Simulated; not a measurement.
# Al3GaN4 (Pm): H_N, q = −1

One charge state (−1) of a hydrogen on a lattice site in Al3GaN4 (Pm), run in a cell of 96 host atoms with 1 N taken out and 1 H put in.

Main program and level: unnamed code; plane-wave PAW DFT, PBEsol; relaxation and single points of a defect supercell at fixed charge in a uniform background.

### Step 1. The starting structure

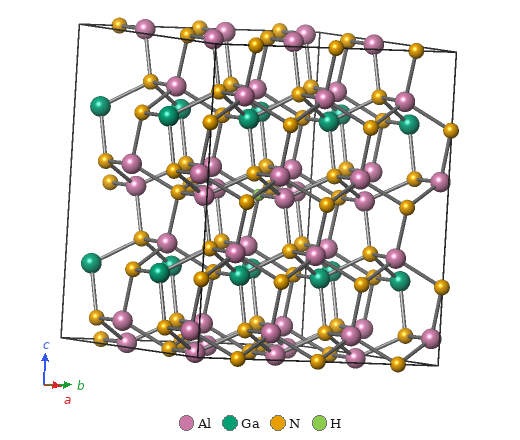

Start, viewed slightly off an axis; aluminium pink, gallium teal, nitrogen orange, hydrogen green. Some periodic images of atoms are drawn too.

The cell holds 96 atoms: 36 Al, 12 Ga, 47 N and 1 H. Cell: a = 10.087 Å, b = 9.390 Å, c = 10.836 Å, α = 90.0°, β = 90.0°, γ = 90.0°. It derives from Al3GaN4 (space group Pm). Nearest the centre at fractional (0.561, 0.500, 0.584): H78 at 0.00 Å, Al66 at 1.90 Å, Al91 at 1.90 Å, Al75 at 1.90 Å, Al73 at 1.91 Å, N23 at 3.07 Å, N48 at 3.09 Å, N32 at 3.09 Å. The cell carries charge −1.

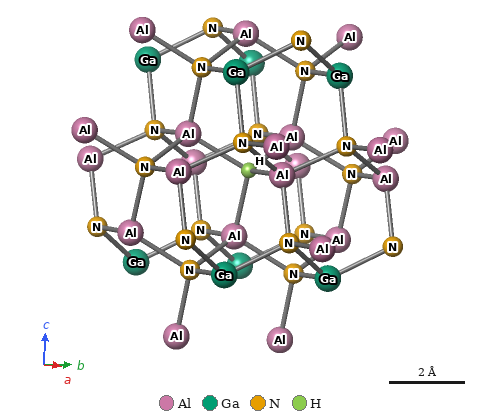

The atoms within 5 Å of the centre.

Known beforehand: the electronic dielectric constant, (4.99, 4.79, 4.80), and the static one, (9.98, 8.63, 8.67), from a response run on this crystal (DFPT, PBEsol) at that run's own cell.

The cell's shortest repeat is 9.4 Å.

Spin is on, and the cell's moment is fixed at 1 μB.

### Step 2. Geometry, PBEsol

Random displacements of about 0.05 Å break the site symmetry at the start, so that the relaxation can reach a distorted minimum if there is one. Forces are taken at one point at (¼, ¼, ¼). The cell holds 1 electron more than the neutral one, with a uniform background that keeps it neutral on the whole. The electron count is odd, so at least one spin is unpaired; this run locks the moment at 1 μB.

Contents of qm1_M1.relax/input.yaml:

```yaml
crystal:
  lattice:
    - [10.08692036, 0.0, 0.00025278]
    - [0.0, 9.39015678, 0.0]
    - [-0.00644816, 0.0, 10.83601904]
  atoms:
    - { symbol: Al, position: [0.25011429, 0.16666667, 0.08366547] }
    - { symbol: Al, position: [0.00045975, 0.16666667, 0.41740262] }
    - { symbol: Al, position: [0.00054363, 0.0, 0.16584607] }
    - { symbol: Ga, position: [0.24970976, 0.0, 0.33310101] }
    - { symbol: "N", position: [0.05558729, 0.0, 0.33316331] }
    - { symbol: "N", position: [0.06122767, 0.16666667, 0.08357752] }
    - { symbol: "N", position: [0.31256195, 0.16666667, 0.42009678] }
    - { symbol: "N", position: [0.31159516, 0.0, 0.16314772] }
    - { symbol: Al, position: [0.25011429, 0.16666667, 0.58366547] }
    - { symbol: Al, position: [0.00045975, 0.16666667, 0.91740262] }
    - { symbol: Al, position: [0.00054363, 0.0, 0.66584607] }
    - { symbol: Ga, position: [0.24970976, 0.0, 0.83310101] }
    - { symbol: "N", position: [0.05558729, 0.0, 0.83316331] }
    - { symbol: "N", position: [0.06122767, 0.16666667, 0.58357752] }
    - { symbol: "N", position: [0.31256195, 0.16666667, 0.92009678] }
    - { symbol: "N", position: [0.31159516, 0.0, 0.66314772] }
    - { symbol: Al, position: [0.25011429, 0.5, 0.08366547] }
    - { symbol: Al, position: [0.00045975, 0.5, 0.41740262] }
    - { symbol: Al, position: [0.00054363, 0.33333333, 0.16584607] }
    - { symbol: Ga, position: [0.24970976, 0.33333333, 0.33310101] }
    - { symbol: "N", position: [0.05558729, 0.33333333, 0.33316331] }
    - { symbol: "N", position: [0.06122767, 0.5, 0.08357752] }
    - { symbol: "N", position: [0.31256195, 0.5, 0.42009678] }
    - { symbol: "N", position: [0.31159516, 0.33333333, 0.16314772] }
    - { symbol: Al, position: [0.25011429, 0.5, 0.58366547] }
    - { symbol: Al, position: [0.00045975, 0.5, 0.91740262] }
    - { symbol: Al, position: [0.00054363, 0.33333333, 0.66584607] }
    - { symbol: Ga, position: [0.24970976, 0.33333333, 0.83310101] }
    - { symbol: "N", position: [0.05558729, 0.33333333, 0.83316331] }
    - { symbol: "N", position: [0.06122767, 0.5, 0.58357752] }
    - { symbol: "N", position: [0.31256195, 0.5, 0.92009678] }
    - { symbol: "N", position: [0.31159516, 0.33333333, 0.66314772] }
    - { symbol: Al, position: [0.25011429, 0.83333333, 0.08366547] }
    - { symbol: Al, position: [0.00045975, 0.83333333, 0.41740262] }
    - { symbol: Al, position: [0.00054363, 0.66666667, 0.16584607] }
    - { symbol: Ga, position: [0.24970976, 0.66666667, 0.33310101] }
    - { symbol: "N", position: [0.05558729, 0.66666667, 0.33316331] }
    - { symbol: "N", position: [0.06122767, 0.83333333, 0.08357752] }
    - { symbol: "N", position: [0.31256195, 0.83333333, 0.42009678] }
    - { symbol: "N", position: [0.31159516, 0.66666667, 0.16314772] }
    - { symbol: Al, position: [0.25011429, 0.83333333, 0.58366547] }
    - { symbol: Al, position: [0.00045975, 0.83333333, 0.91740262] }
    - { symbol: Al, position: [0.00054363, 0.66666667, 0.66584607] }
    - { symbol: Ga, position: [0.24970976, 0.66666667, 0.83310101] }
    - { symbol: "N", position: [0.05558729, 0.66666667, 0.83316331] }
    - { symbol: "N", position: [0.06122767, 0.83333333, 0.58357752] }
    - { symbol: "N", position: [0.31256195, 0.83333333, 0.92009678] }
    - { symbol: "N", position: [0.31159516, 0.66666667, 0.66314772] }
    - { symbol: Al, position: [0.75011429, 0.16666667, 0.08366547] }
    - { symbol: Al, position: [0.50045975, 0.16666667, 0.41740262] }
    - { symbol: Al, position: [0.50054363, 0.0, 0.16584607] }
    - { symbol: Ga, position: [0.74970976, 0.0, 0.33310101] }
    - { symbol: "N", position: [0.55558729, 0.0, 0.33316331] }
    - { symbol: "N", position: [0.56122767, 0.16666667, 0.08357752] }
    - { symbol: "N", position: [0.81256195, 0.16666667, 0.42009678] }
    - { symbol: "N", position: [0.81159516, 0.0, 0.16314772] }
    - { symbol: Al, position: [0.75011429, 0.16666667, 0.58366547] }
    - { symbol: Al, position: [0.50045975, 0.16666667, 0.91740262] }
    - { symbol: Al, position: [0.50054363, 0.0, 0.66584607] }
    - { symbol: Ga, position: [0.74970976, 0.0, 0.83310101] }
    - { symbol: "N", position: [0.55558729, 0.0, 0.83316331] }
    - { symbol: "N", position: [0.56122767, 0.16666667, 0.58357752] }
    - { symbol: "N", position: [0.81256195, 0.16666667, 0.92009678] }
    - { symbol: "N", position: [0.81159516, 0.0, 0.66314772] }
    - { symbol: Al, position: [0.75011429, 0.5, 0.08366547] }
    - { symbol: Al, position: [0.50045975, 0.5, 0.41740262] }
    - { symbol: Al, position: [0.50054363, 0.33333333, 0.16584607] }
    - { symbol: Ga, position: [0.74970976, 0.33333333, 0.33310101] }
    - { symbol: "N", position: [0.55558729, 0.33333333, 0.33316331] }
    - { symbol: "N", position: [0.56122767, 0.5, 0.08357752] }
    - { symbol: "N", position: [0.81256195, 0.5, 0.42009678] }
    - { symbol: "N", position: [0.81159516, 0.33333333, 0.16314772] }
    - { symbol: Al, position: [0.75011429, 0.5, 0.58366547] }
    - { symbol: Al, position: [0.50045975, 0.5, 0.91740262] }
    - { symbol: Al, position: [0.50054363, 0.33333333, 0.66584607] }
    - { symbol: Ga, position: [0.74970976, 0.33333333, 0.83310101] }
    - { symbol: "N", position: [0.55558729, 0.33333333, 0.83316331] }
    - { symbol: H, position: [0.56122767, 0.5, 0.58357752] }
    - { symbol: "N", position: [0.81256195, 0.5, 0.92009678] }
    - { symbol: "N", position: [0.81159516, 0.33333333, 0.66314772] }
    - { symbol: Al, position: [0.75011429, 0.83333333, 0.08366547] }
    - { symbol: Al, position: [0.50045975, 0.83333333, 0.41740262] }
    - { symbol: Al, position: [0.50054363, 0.66666667, 0.16584607] }
    - { symbol: Ga, position: [0.74970976, 0.66666667, 0.33310101] }
    - { symbol: "N", position: [0.55558729, 0.66666667, 0.33316331] }
    - { symbol: "N", position: [0.56122767, 0.83333333, 0.08357752] }
    - { symbol: "N", position: [0.81256195, 0.83333333, 0.42009678] }
    - { symbol: "N", position: [0.81159516, 0.66666667, 0.16314772] }
    - { symbol: Al, position: [0.75011429, 0.83333333, 0.58366547] }
    - { symbol: Al, position: [0.50045975, 0.83333333, 0.91740262] }
    - { symbol: Al, position: [0.50054363, 0.66666667, 0.66584607] }
    - { symbol: Ga, position: [0.74970976, 0.66666667, 0.83310101] }
    - { symbol: "N", position: [0.55558729, 0.66666667, 0.83316331] }
    - { symbol: "N", position: [0.56122767, 0.83333333, 0.58357752] }
    - { symbol: "N", position: [0.81256195, 0.83333333, 0.92009678] }
    - { symbol: "N", position: [0.81159516, 0.66666667, 0.66314772] }
  host:
    repeats: [2, 3, 2]
    atoms:
      - { symbol: Al, position: [0.50022857, 0.5, 0.16733093] }
      - { symbol: Al, position: [0.00091951, 0.5, 0.83480524] }
      # ... 6 more atoms of the perfect host
total_charge: -1
basis:
  ecutwfc: 420
  xc_grid: 2
hamiltonian:
  xc: pbesol
kpoints:
  mp_grid: { grid: [1, 1, 1], shift: [0.25, 0.25, 0.25] }
magnetization:
  spin_polarized: true
  initial_magnetization: 1
  spin_locking: { lock_magnetization: hard }
scf:
  occupations: { method: fixed }
  max_iter: 80
output:
  forces: true
  charged_corrections:
    epsilon: [4.99, 4.79, 4.8]
    static_epsilon: [9.98, 8.63, 8.67]
    defect_position: [0.561228, 0.5, 0.583578]
relax:
  f_tol: 0.02
  max_steps: 80
  random_displacement: { amplitude: 0.05, seed: 2139 }
checkpoint:
  write: "../qm1_M1.relax.run"
  compress: false
  write_wavefunctions: true
  write_every: 100000
```

Launch:

```console
$ dft run input.yaml --threads 8 --pin off --max-ram 14131MiB --backend cpu --events-out ev --progress --plain --runs-dir out
```

Numbers of over 12 decimals in the logs are rounded to 6 here.

What it wrote:

```text
[... repeated set-up lines and file paths are left out, and long positions are rounded to six places ...]
Engine: dft, aarch64-unknown-linux-gnu
Pseudopotentials: kind: paw
Pseudopotential: Al, paw, valence charge 3, recommended cutoff 420 eV (normal), Al.paw
Pseudopotential: Ga, paw, valence charge 13, recommended cutoff 420 eV (normal), Ga.paw
Pseudopotential: N, paw, valence charge 5, recommended cutoff 420 eV (normal), N.paw
Pseudopotential: H, paw, valence charge 1, recommended cutoff 420 eV (normal), H.paw
Functional definition: PBEsol
  exchange = pbesol_x
  correlation = pbesol_c
Crystal: 96 atoms, lattice volume = 1026.364 Å³
Basis set: ecut = 420 eV, 20007 PW (Γ), exchange–correlation on 144×128×150 points (8 copies of the dense FFT grid, shifted against one another)
Bands: 347, of which v1, the nominal top of the filled ones, is band 251 counted from 1 (250 counted from 0)
Symmetry: 1 space group operations
k-points: 1
Non-local potential: Al, projectors of the file, l = 0: 2, l = 1: 2, l = 2: 1
Non-local potential: Ga, projectors of the file, l = 0: 2, l = 1: 2, l = 2: 3, l = 3: 1
Non-local potential: N, projectors of the file, l = 0: 2, l = 1: 2, l = 2: 1
Non-local potential: H, projectors of the file, l = 0: 2, l = 1: 1
PAW form: soft (Blöchl's): semilocal exchange-correlation on the pseudo side does not see the compensation charge
PAW frozen core: Al, regenerated for the run's functional, and the local potential with it (the file was generated under x = pbe(κ = 0.804, μ = 0.219515), c = pbe(β = 0.066725))
PAW frozen core: Ga, regenerated for the run's functional, and the local potential with it (the file was generated under x = pbe(κ = 0.804, μ = 0.219515), c = pbe(β = 0.066725))
PAW frozen core: N, regenerated for the run's functional, and the local potential with it (the file was generated under x = pbe(κ = 0.804, μ = 0.219515), c = pbe(β = 0.066725))
PAW one-centre angular grid: Al, 110 points (default); XC on 64 Gauss nodes
PAW one-centre angular grid: Ga, 590 points (default); XC on 64 Gauss nodes
PAW one-centre angular grid: N, 110 points (default); XC on 64 Gauss nodes
PAW one-centre angular grid: H, 110 points (default); XC on 64 Gauss nodes
Initial density: superposition of atomic densities (chi_scale 0.1, normalization cell, long waves kept (reshape's long-wave potential 0.27 eV rms))
Starting moments: Σ|m| = 1 μB on 96 of 96 sites
Initial wavefunctions: pseudopotential atomic-orbital guess
Functional: x = pbesol(κ = 0.804, μ = 0.123457), c = pbesol(β = 0.046)
SCF iter   1: F=—  HF=-81754.122113 eV  |F-HF|=—  |Δ(HF+E_count)|=         —  Δρ=5.94e-2 (↑5.88e-2 ↓5.94e-2)  dr2=1.63e2  dr2_m=5.10e-2  M=1.000 μB ∫|m|=1.008 μB  β_m=0.30  ethr=3.10e-3  ⟨swp⟩=5.0  Hψ=2090  notcnv=0  defer=188
preconditioner: auto → Resta (q_TF=auto, 2.421 Å⁻¹)  ε∞=3.8  [insulator: Δε(μ)=0.044 eV  Ē_g=15.606 eV  n_scr=252 (ndim 8)  ℏωp=25.9 eV  f_vac=0.000  ε∞_Penn≈3.8]
spin=Collinear: Resta preconditioning applied to the charge; magnetization (m = ρ↑ − ρ↓) channel mixes plain (no charge-response kernel on spin).
SCF iter   2: F=—  HF=-81717.658522 eV  |F-HF|=—  |Δ(HF+E_count)|=    3.65e1  Δρ=3.14e-2 (↑3.10e-2 ↓3.14e-2)  dr2=4.34e1  dr2_m=3.18e-2  M=1.000 μB ∫|m|=1.040 μB  β_m=0.44  ethr=3.10e-3  ⟨swp⟩=2.0  Hψ=1218  notcnv=0  defer=188
SCF iter   3: F=—  HF=-81705.361229 eV  |F-HF|=—  |Δ(HF+E_count)|=    1.23e1  Δρ=1.28e-2 (↑1.28e-2 ↓1.26e-2)  dr2=4.96e0  dr2_m=1.07e-2  M=1.000 μB ∫|m|=1.157 μB  β_m=0.66  ethr=3.10e-3  ⟨swp⟩=2.5  Hψ=1020  notcnv=0  defer=189
SCF iter   4: F=—  HF=-81704.944583 eV  |F-HF|=—  |Δ(HF+E_count)|=   4.17e-1  Δρ=6.55e-3 (↑6.55e-3 ↓6.06e-3)  dr2=2.76e0  dr2_m=2.27e-3  M=1.000 μB ∫|m|=1.082 μB  β_m=0.57  ethr=9.89e-4  ⟨swp⟩=3.0  Hψ=1004  notcnv=0  defer=189
SCF iter   5: F=—  HF=-81704.536204 eV  |F-HF|=—  |Δ(HF+E_count)|=   4.08e-1  Δρ=3.69e-3 (↑3.69e-3 ↓3.22e-3)  dr2=9.36e-1  dr2_m=1.75e-3  M=1.000 μB ∫|m|=1.097 μB  β_m=0.63  ethr=5.51e-4  ⟨swp⟩=2.5  Hψ=639  notcnv=0  defer=189
SCF iter   6: F=—  HF=-81704.408295 eV  |F-HF|=—  |Δ(HF+E_count)|=   1.28e-1  Δρ=2.48e-3 (↑2.48e-3 ↓2.24e-3)  dr2=4.26e-1  dr2_m=1.45e-3  M=1.000 μB ∫|m|=1.112 μB  β_m=0.81  ethr=1.87e-4  ⟨swp⟩=2.0  Hψ=716  notcnv=0  defer=189
SCF iter   7: F=—  HF=-81704.481164 eV  |F-HF|=—  |Δ(HF+E_count)|=   7.29e-2  Δρ=4.13e-3 (↑4.13e-3 ↓2.96e-3)  dr2=1.02e0  dr2_m=7.27e-3  M=1.000 μB ∫|m|=1.350 μB  β_m=0.59  ethr=8.50e-5  ⟨swp⟩=3.0  Hψ=804  notcnv=0  defer=189  recentre
SCF iter   8: F=—  HF=-81704.400714 eV  |F-HF|=—  |Δ(HF+E_count)|=   8.04e-2  Δρ=2.72e-3 (↑2.72e-3 ↓1.24e-3)  dr2=6.65e-2  dr2_m=3.43e-2  M=1.000 μB ∫|m|=1.795 μB  β_m=0.79  ethr=8.50e-5  ⟨swp⟩=2.5  Hψ=802  notcnv=0  defer=189
SCF iter   9: F=—  HF=-81704.466287 eV  |F-HF|=—  |Δ(HF+E_count)|=   6.56e-2  Δρ=2.49e-3 (↑2.49e-3 ↓1.17e-3)  dr2=4.68e-2  dr2_m=3.02e-2  M=1.000 μB ∫|m|=1.984 μB  β_m=0.90  ethr=1.33e-5  ⟨swp⟩=3.0  Hψ=803  notcnv=0  defer=189
SCF iter  10: F=—  HF=-81704.574821 eV  |F-HF|=—  |Δ(HF+E_count)|=   1.09e-1  Δρ=2.02e-3 (↑2.02e-3 ↓5.39e-4)  dr2=1.00e-1  dr2_m=8.13e-3  M=1.000 μB ∫|m|=2.083 μB  β_m=0.87  ethr=9.34e-6  ⟨swp⟩=4.0  Hψ=1024  notcnv=0  defer=189
[...]
relax step  12: F+E_penalty+E_count = -81708.55588972 eV  Δ(F+E_penalty+E_count) = -3.251e-3 eV  max|allowed force component| = 2.227e-1 eV/Å  Δτ_max = 0.1443 Å  (7 SCF iters, dr2 threshold 3.13e-6 eV, accepted)
relax step  13: F+E_penalty+E_count = -81708.57664577 eV  Δ(F+E_penalty+E_count) = -2.076e-2 eV  max|allowed force component| = 7.275e-2 eV/Å  Δτ_max = 0.0755 Å  (6 SCF iters, dr2 threshold 6.65e-6 eV, accepted)
relax step  14: F+E_penalty+E_count = -81708.57985766 eV  Δ(F+E_penalty+E_count) = -3.212e-3 eV  max|allowed force component| = 5.837e-2 eV/Å  Δτ_max = 0.0195 Å  (7 SCF iters, dr2 threshold 5.65e-7 eV, accepted)
relax step  15: F+E_penalty+E_count = -81708.58167613 eV  Δ(F+E_penalty+E_count) = -1.818e-3 eV  max|allowed force component| = 2.210e-2 eV/Å  Δτ_max = 0.0313 Å  (8 SCF iters, accepted)
[...]
relax step  16: F+E_penalty+E_count = -81708.58195344 eV  Δ(F+E_penalty+E_count) = -2.773e-4 eV  max|allowed force component| = 1.097e-2 eV/Å  Δτ_max = 0.0085 Å  (7 SCF iters, accepted)
NSCF: frozen V_eff on 1 k-points
the band table was solved once a step of the walk had ended and its energy, with any forces and stress, was formed, with the checks that follow a solve (3251 applications of the Hamiltonian). They found nothing against the state; [...]
SCF converged after 7 iterations
Stability checked in part: among states of this total moment the steps that led to this state did not find it unstable. No probe was made; neither looks for a lower state of another moment (fixed_total_moment; see scf.lower_state_search)
Magnetization: 1.0000 μB (251.0000 up, 250.0000 down)
Absolute magnetization: 1.0804 μB (∫|ρ↑−ρ↓|, with the PAW one-centre terms)
Spin contamination: 0.0045 ħ² per cell (⟨S²⟩ above its minimum at these occupations)
Per-site moments (μB) at R_I (Å): [(1.6179068505086778e-5, 0.773676), (0.000124184, 0.780576), (4.956948442012809e-6, 0.781449), [... 93 left out ...]
Free energy (F): -81708.581953 eV
Harris-Foulkes:  -81708.581953 eV  (|F-HF|=2.91e-11)
Internal energy: -81708.581953 eV  (E = F + TS)
E sigma→0 (E₀):  -81708.581953 eV
Fermi energy:    10.666479 (↑ 10.666479, ↓ 9.365991) eV
--- Per-component energies (eV) ---
  E_band       = 249.937826
  E_kinetic    = 8568.336700
  E_local      = -38200.324786  (includes V_loc(G=0)·N_el)
  E_nonlocal   = 7669.845897
  E_hartree    = 16850.585003
  E_xc         = -5114.311250
  E_vxc        = -5421.047652  (∫ρ·V_xc dr)
  E_paw        = -45589.783403  (= ΣΔE_a)
  E_vpaw       = -6068.043626  (= ΣTr[D̂ρ^β])
  E_aug_tail   = 0.002173  (compensation charges beyond the density's cutoff)
  E_ewald      = -25905.297671
  E_core_change = 12.365383  (= ΣΔE_core)
  E_smearing   = -0.000000  (= −TS)
  E_closure    = 0.000000  (closes the sum)
  E_deformation_potential = -17.313279  (in the stress; not in F)
  Σ components = -81708.581953   (vs F -81708.581953, Δ=0.00e0)
--- Forces (eV/Å), atoms counted from 1 ---
  atom   1  Al     0.00013482    -0.00027407     0.00068221
  atom   2  Al     0.00052289    -0.00068705     0.00009823
  [... 20 atoms left out ...]
  atom  23  N     -0.00369032    -0.00169079    -0.00149249
  [... 8 atoms left out ...]
  atom  32  N      0.00059007    -0.00350692    -0.00049666
  [... 15 atoms left out ...]
  atom  48  N      0.00023702     0.00041045     0.00050923
  [... 17 atoms left out ...]
  atom  66  Al    -0.00396605    -0.00416647     0.00617845
  [... 6 atoms left out ...]
  atom  73  Al     0.00097378     0.00914132    -0.00824152
  [... 1 atom left out ...]
  atom  75  Al    -0.00875263     0.00133989    -0.00265683
  [... 2 atoms left out ...]
  atom  78  H     -0.01097470    -0.00658563     0.00974477
  [... 1 atom left out ...]
  atom  80  N      0.00423765    -0.00296130    -0.00042706
  [... 10 atoms left out ...]
  atom  91  Al     0.00206790    -0.00204598    -0.00447806
  [... 4 atoms left out ...]
  atom  96  N      0.00138886    -0.00475663     0.00175379
  max |Σ_I F_I| component: 2.99e-5 eV/Å
--- Charged-cell corrections in eV (Makov–Payne, q = -1.000 e, ε = [9.980, 8.630, 8.670]) ---
  F (periodic)     = -81708.581953  (uncorrected; the corrections below are reported, never added to it)
  E_corr1          = +0.221687  (monopole, q²α_M/2ε̄L, of the cell on which ε is isotropic)
  F Makov-Payne    = -81708.360267  (F + E_corr1; no measured alignment; for a localised charge, not one spread in a band: unchecked)
  no potential alignment in this run, which stands beside a crystal: run the host's input off dft write-host-input, and read the two finished runs by dft place-levels (neither reads a slab, a wire or a sheet, whose cell leaves a vacuum)
--- Band table (eV) ---
  k-point 0 ↑: bands = ["-7.5607", "-7.2384", "-7.1769", "-7.1183", [... 339 left out ...] "17.3820", "17.4098", "17.4513", "17.5050"]
  k-point 0 ↓: bands = ["-7.5553", "-7.2320", "-7.1720", "-7.1126", [... 339 left out ...] "17.3905", "17.4249", "17.4803", "17.5270"]
--- Relaxed structure (16 steps of the walk, 16 accepted, 0 SCFs on fresh bases) ---
  F+E_penalty+E_count = -81708.58195344 eV   max|allowed force component| = 1.097e-2 eV/Å
  atoms:
    - { symbol: Al, position: [0.249067, 0.166640, 0.081949] }
    - { symbol: Al, position: [0.000330, 0.166657, 0.415883] }
    [... 20 atoms left out ...]
    - { symbol: N, position: [0.310148, 0.500078, 0.415802] }
    [... 8 atoms left out ...]
    - { symbol: N, position: [0.311273, 0.333323, 0.662151] }
    [... 15 atoms left out ...]
    - { symbol: N, position: [0.304572, 0.671962, 0.664435] }
    [... 17 atoms left out ...]
    - { symbol: Al, position: [0.501438, 0.495935, 0.423783] }
    [... 6 atoms left out ...]
    - { symbol: Al, position: [0.754459, 0.494336, 0.585030] }
    [... 1 atom left out ...]
    - { symbol: Al, position: [0.504636, 0.353541, 0.659266] }
    [... 2 atoms left out ...]
    - { symbol: H, position: [0.629523, 0.500882, 0.692369] }
    [... 1 atom left out ...]
    - { symbol: N, position: [0.820216, 0.327066, 0.662316] }
    [... 10 atoms left out ...]
    - { symbol: Al, position: [0.494395, 0.657276, 0.668119] }
    [... 4 atoms left out ...]
    - { symbol: N, position: [0.815976, 0.667545, 0.659837] }
```

Run time: 6.8 min. Hardware: 8 threads of Arm Neoverse V1, shared host; peak memory 3.9 GiB; 52 min of CPU time.

(Continued in part 2 of 2.)

[Logs are printed without paths, hosts, clocks, repeated set-up lines and the standing remarks that a program may print on its own settings, such as how far it seeks lower states.]

[Hosts, paths, dates, database ids (printed as entryN), source tags and the programs' standing remarks are cut or masked in the printed files.]

[A defect's name tells the site on which it was built; relaxed atoms can leave that site.]

[For some hosts the program warned that the k-mesh of the response run may be too coarse for force constants and the static dielectric constant; such warnings are not shown here.]
